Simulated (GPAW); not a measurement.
# CdTe: what the settings do to the optical spectrum, part 2 of 2

Settings are changed, step by step, from a base run on CdTe. The cell comes from an older database entry, whose edges can differ from later determinations, mostly by under a per cent.

GPAW 26.7.0; DFT, PBE, plane-wave PAW (GPAW data sets), scalar-relativistic, RPA, optical limit.

So far. Step 6 (ALDA kernel): ε∞ goes from 8.17 to 8.57, at about the same cost with the bands' step included (this step alone took 21 s, against 16 s). Step 7 (ALDA kernel with scissors of 0.5 eV): ε∞ goes from 8.17 to 7.56, at about the same cost with the bands' step included (this step alone took 20 s, against 16 s). Kernel and scissors change together here, so their effects are mixed.

The database entry behind the starting cell differs from later determinations by our own check (an axis about 1.1 % short against later determinations), so it need not match the best structure at ambient conditions.

**8. ALDA kernel with scissors of 1 eV**

Level of this step: DFT, PBE, plane-wave PAW (GPAW data sets), scalar-relativistic, linear-response TDDFT with the ALDA kernel, optical limit (GPAW).

File df.py:

```python
from gpaw.response.df import DielectricFunction

df = DielectricFunction('full.gpw', frequencies={'type': 'nonlinear', 'domega0': 0.03, 'omega2': 8},
                        ecut=70,
                        eta=0.12,
                        nbands=46,
                        eshift=1,
                        txt='df.txt')
for direction in ['x']:
    df.get_dielectric_function(xc='ALDA', direction=direction, filename=f'df_{direction}.csv')
```

Command:

```bash
> OMP_NUM_THREADS=1 python df.py
```

Numbers of over 12 decimals in the logs are rounded to 6 here.

Log:

```text
Using integrator: PointIntegrator
NonLinearFrequencyDescriptor(from 0.000 to 47.253 eV, 458 points)
Nonperiodic BCs:  [False False False]
Using integrator: PointIntegrator
NonLinearFrequencyDescriptor(from 0.000 to 47.253 eV, 458 points)
Nonperiodic BCs:  [False False False]

Calculating chi0 body with:
    Ground state adapter containing:
    Number of spins: 1
    Number of kpoints: 1331
    Number of irreducible kpoints: 56
    Number of completely occupied states: 9
    Number of partially occupied states: 9

    Linear response parametrization:
    q_c: [0.0, 0.0, 0.0]
[...]
Calculating chi0 optical extensions with:
    Ground state adapter containing:
    Number of spins: 1
    Number of kpoints: 1331
    Number of irreducible kpoints: 56
    Number of completely occupied states: 9
    Number of partially occupied states: 9

    Linear response parametrization:
    Number of frequency points: 458
    Planewave cutoff: 70.0
    Number of bands: 46
    Number of planewaves: 89
    Broadening (eta): 0.12
Integrating chi0 head and wings.

Symmetries of q_c:
    Direct symmetries (Uq -> q): 24
    Indirect symmetries (TUq -> q): 24
In total 48 allowed symmetries.

56 groups of equivalent kpoints. 95.792637% reduction.

Integral kind: spectral function wings
```

Run time: 28 s. Hardware: 1 thread of Arm Neoverse V1, shared host; peak memory 1 GiB.

Numbers from this step:

- electronic dielectric constant ε∞, mean over x, y and z (by symmetry where fewer were run): 6.847
- main peak of Im epsilon, first axis: 5.575 eV

The Im ε has structure finer than the step of the table below, so its rows give means over 0.5 eV, whole bins alone (the curve runs from 0 to 14.0 eV). Peaks (eV: height): base run 2.66: 8.06, 3.22: 8.83, 4.61: 12.6, 5.08: 10.6, 6.33: 6.66; ALDA kernel with scissors of 1 eV 3.68: 8.71, 4.24: 9.59, 5.56: 13.9, 7.32: 6.85.

The runs together. Table of Im ε by photon energy; means over each step:

| photon energy (eV) | base run | ALDA kernel with scissors of 1 eV |
| --- | --- | --- |
| 0.5 | 0.360 | 0.0429 |
| 1.0 | 1.27 | 0.110 |
| 1.5 | 1.89 | 0.436 |
| 2.0 | 2.49 | 1.34 |
| 2.5 | 5.25 | 2.01 |
| 3.0 | 6.56 | 2.69 |
| 3.5 | 6.43 | 5.74 |
| 4.0 | 6.90 | 7.21 |
| 4.5 | 10.6 | 6.99 |
| 5.0 | 9.71 | 7.65 |
| 5.5 | 5.41 | 11.7 |
| 6.0 | 6.09 | 9.92 |
| 6.5 | 5.52 | 5.55 |
| 7.0 | 3.71 | 6.39 |
| 7.5 | 3.13 | 5.55 |
| 8.0 | 2.32 | 3.76 |
| 8.5 | 1.86 | 3.09 |
| 9.0 | 1.52 | 2.30 |
| 9.5 | 1.24 | 1.85 |
| 10.0 | 1.26 | 1.54 |
| 10.5 | 0.932 | 1.26 |
| 11.0 | 0.932 | 1.25 |
| 11.5 | 0.901 | 0.947 |
| 12.0 | 0.783 | 0.977 |
| 12.5 | 0.650 | 0.913 |
| 13.0 | 0.704 | 0.758 |
| 13.5 | 0.703 | 0.656 |

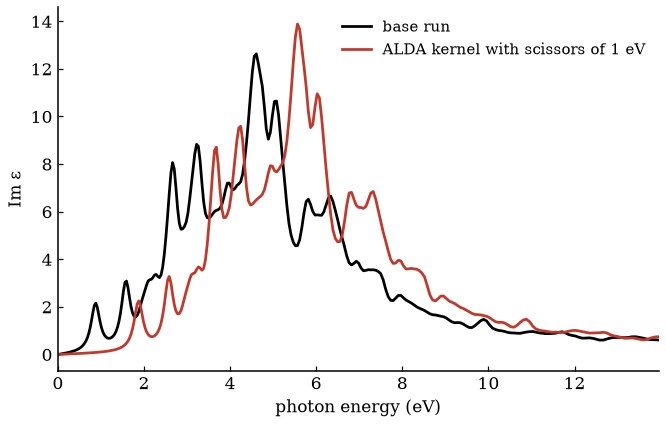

Im ε, plotted against photon energy.

ε∞ goes from 8.17 to 6.85, at about the same cost with the bands' step included (this step alone took 28 s, against 16 s). Kernel and scissors change together here, so their effects are mixed.

**9. Cost and result**

Times include the step that made the bands; memory is that of the last step alone.

Times are for 1 thread of Arm Neoverse V1, shared host. The runs compared:

| no. | run | electronic dielectric constant ε∞, mean over x, y and z (by symmetry where fewer were run) | time | memory (GiB) |
| --- | --- | --- | --- | --- |
| 1 | dielectric function, RPA | 8.175 | 2.5 min | 0.4 |
| 2 | scissors of 2 eV | 5.646 | 2.5 min | 0.4 |
| 3 | scissors of 3 eV | 5.018 | 2.5 min | 0.4 |
| 4 | ALDA kernel | 8.571 | 2.6 min | 1.0 |
| 5 | ALDA kernel with scissors of 0.5 eV | 7.560 | 2.6 min | 1.0 |
| 6 | ALDA kernel with scissors of 1 eV | 6.847 | 2.7 min | 1.0 |

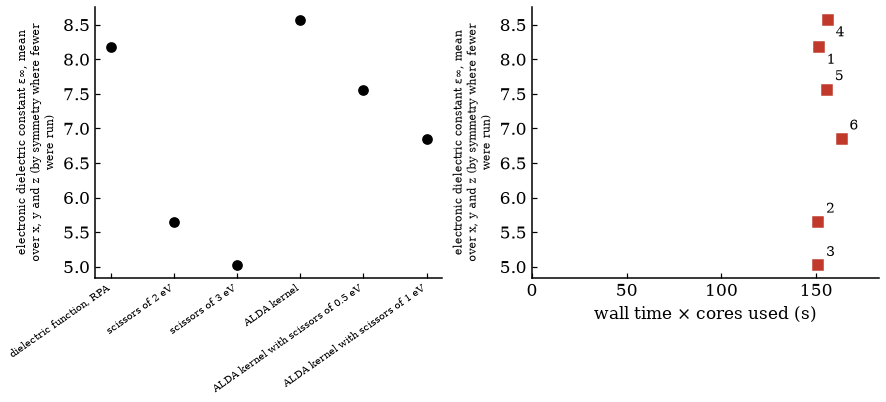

The series as plots; the last panel sets the first result against cost, with the runs numbered as in the table.

**10. Summary of results**

| Property | Result |
| --- | --- |
| electronic dielectric constant ε∞, mean over x, y and z (by symmetry where fewer were run) (RPA) | 8.17 |

**Reading.** ε∞ moves most in “scissors of 3 eV” (-39 %), “scissors of 2 eV” (-31 %) and “ALDA kernel with scissors of 1 eV” (-16 %). On the mesh the gap is 0.87 eV and the least direct gap 0.87 eV. Across the runs of step 9 the electronic dielectric constant ε∞, mean over x, y and z (by symmetry where fewer were run) runs from 5.02 (scissors of 3 eV) to 8.57 (ALDA kernel). In the base spectrum excitons and phonon-assisted transitions are missing; PBE gaps are as a rule too small, which pulls the onset down and ε∞ up. Spin-orbit coupling is left out although heavy atoms are present. In this version of GPAW the matrix elements of the optical limit are incomplete, which can lower ε − 1 by up to a tenth where first-row anions or d states rule, and shift it by more in d metals. In the base run the sum runs over mesh points 0.15 Å⁻¹ apart with no interpolation, so peaks are partly noise of the mesh; over so small a direct gap single mesh points weigh heavily, so ε∞, n and their changes from run to run can be far off.

[Machine, clock and banner lines and Python warnings are left out of the logs.]

[Logs are printed without paths, hosts, clocks, repeated set-up lines and the standing remarks that a program may print on its own settings, such as how far it seeks lower states.]

[Hosts, paths, dates, database ids (printed as entryN), source tags and the programs' standing remarks are cut or masked in the printed files.]
